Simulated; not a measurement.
# Foreign atoms in LiF: formation energies and levels

Foreign atoms in LiF (Fm3̄m): Zn on a Li site (Zn_Li); Cs on a Li site (Cs_Li); Ag on a Li site (Ag_Li). All were run with PBEsol. Each line is the lowest formation energy of one defect, its slope the charge, its dots the transition levels. Chemical potentials are those of the pure elements.

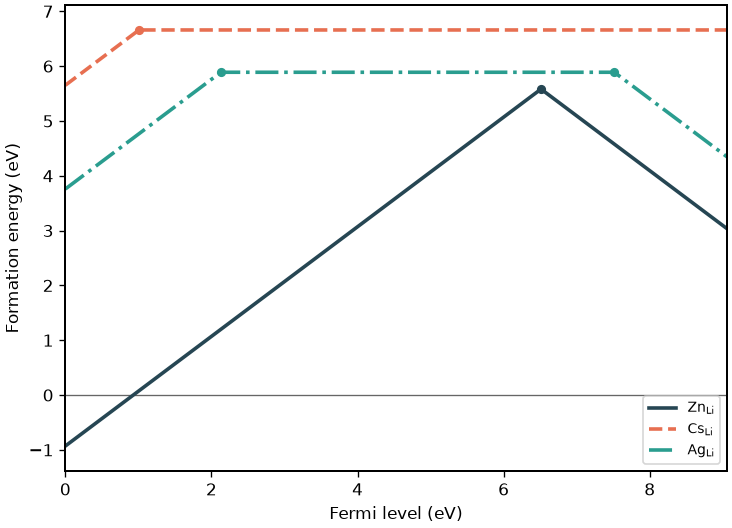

Cs_Li is a donor with its level in the gap, 8.05 eV below the conduction edge. Zn_Li and Ag_Li can act either way, depending on the Fermi level.

```
defect  charge states  transition levels above the valence edge (eV)
 Zn_Li       +1 to −1                                  +1/−1 at 6.51
 Cs_Li        +1 to 0                                   +1/0 at 1.01
 Ag_Li       +1 to −1                  +1/0 at 2.13 and 0/−1 at 7.52
```

Charged states carry finite-size corrections of up to 1.01 eV. The gap of 9.06 eV is that of PBEsol, which is as a rule too small; with a hybrid functional levels can move by an eV or more too. Compounds of the foreign elements can set lower chemical potentials, which raises each defect's energy by an amount of its own and leaves its levels alone; so compare slopes and levels rather than heights.

Values given without a source come from calculations.

Measured cost of this study's runs, whether or not they are used above, on shared hosts:

| run | level | formula | atoms | charge | k-mesh | cutoff | hardware | runs | wall time |
| --- | --- | --- | --- | --- | --- | --- | --- | --- | --- |
| relaxation of atoms | PBEsol | Li26ZnF27; Li26AgF27 | 54 | -1 to +1 | 1×1×1 | 420 eV | 4 threads of Arm Neoverse V1 | 3 | 17 to 28 s each |
| relaxation of atoms | PBEsol, spin-polarised | Li26ZnF27; Li26AgF27 | 54 | -1 to +1 | 1×1×1 | 420 eV | 4 threads of Arm Neoverse V1 | 3 | 39 to 89 s each |
| SCF and bands | PBEsol | LiF | 2 | 0 | 3×3×3 to 6×6×6 | 420 eV | 4 threads of Arm Neoverse V1 | 4 | 0.62 to 0.71 s each |
| SCF, from a saved state | PBEsol | Li26ZnF27; Li26AgF27 | 54 | -1 to +1 | 2×2×2 | 420 eV | 4 threads of Arm Neoverse V1 | 5 | 25 to 29 s each |
| SCF, from a saved state | PBEsol, spin-polarised | Li26ZnF27 | 54 | 0 | 2×2×2 | 420 eV | 4 threads of Arm Neoverse V1 | 2 | 57 s each |
| SCF and fields at the nuclei, from a saved state | PBEsol, spin-polarised | Li26ZnF27; Li26AgF27 | 54 | -1 to +1 | 2×2×2 | 420 eV | 4 threads of Arm Neoverse V1 | 3 | 64 to 76 s each |
| place-levels (post-processing) | PBEsol | Li26ZnF27; Li26AgF27 | 54 | 0 | – | – | 4 threads of Arm Neoverse V1 | 2 | 0.33 to 0.36 s each |
| relaxation of atoms | PBEsol, spin-polarised | CsLi26F27 | 54 | -1 to +1 | 1×1×1 | 420 eV | 4 threads of Arm Neoverse V2 | 2 | 85 to 99 s each |
| relaxation of atoms | PBEsol | CsLi26F27 | 54 | 0 | 1×1×1 | 420 eV | 4 threads of Arm Neoverse V2 | 1 | 21 s |
| SCF and bands | PBEsol | LiF | 2 | 0 | 3×3×3 to 6×6×6 | 420 eV | 4 threads of Arm Neoverse V2 | 2 | 0.58 to 0.67 s each |
| SCF and fields at the nuclei, from a saved state | PBEsol, spin-polarised | CsLi26F27 | 54 | -1 to +1 | 2×2×2 | 420 eV | 4 threads of Arm Neoverse V2 | 2 | 61 to 63 s each |
| SCF, from a saved state | PBEsol | CsLi26F27 | 54 | 0 | 2×2×2 | 420 eV | 4 threads of Arm Neoverse V2 | 3 | 22 to 28 s each |
| place-levels (post-processing) | PBEsol | CsLi26F27 | 54 | 0 | – | – | 4 threads of Arm Neoverse V2 | 1 | 0.3 s |

Each time is that of one step. Some steps read the files of earlier runs, which need not all be listed here.
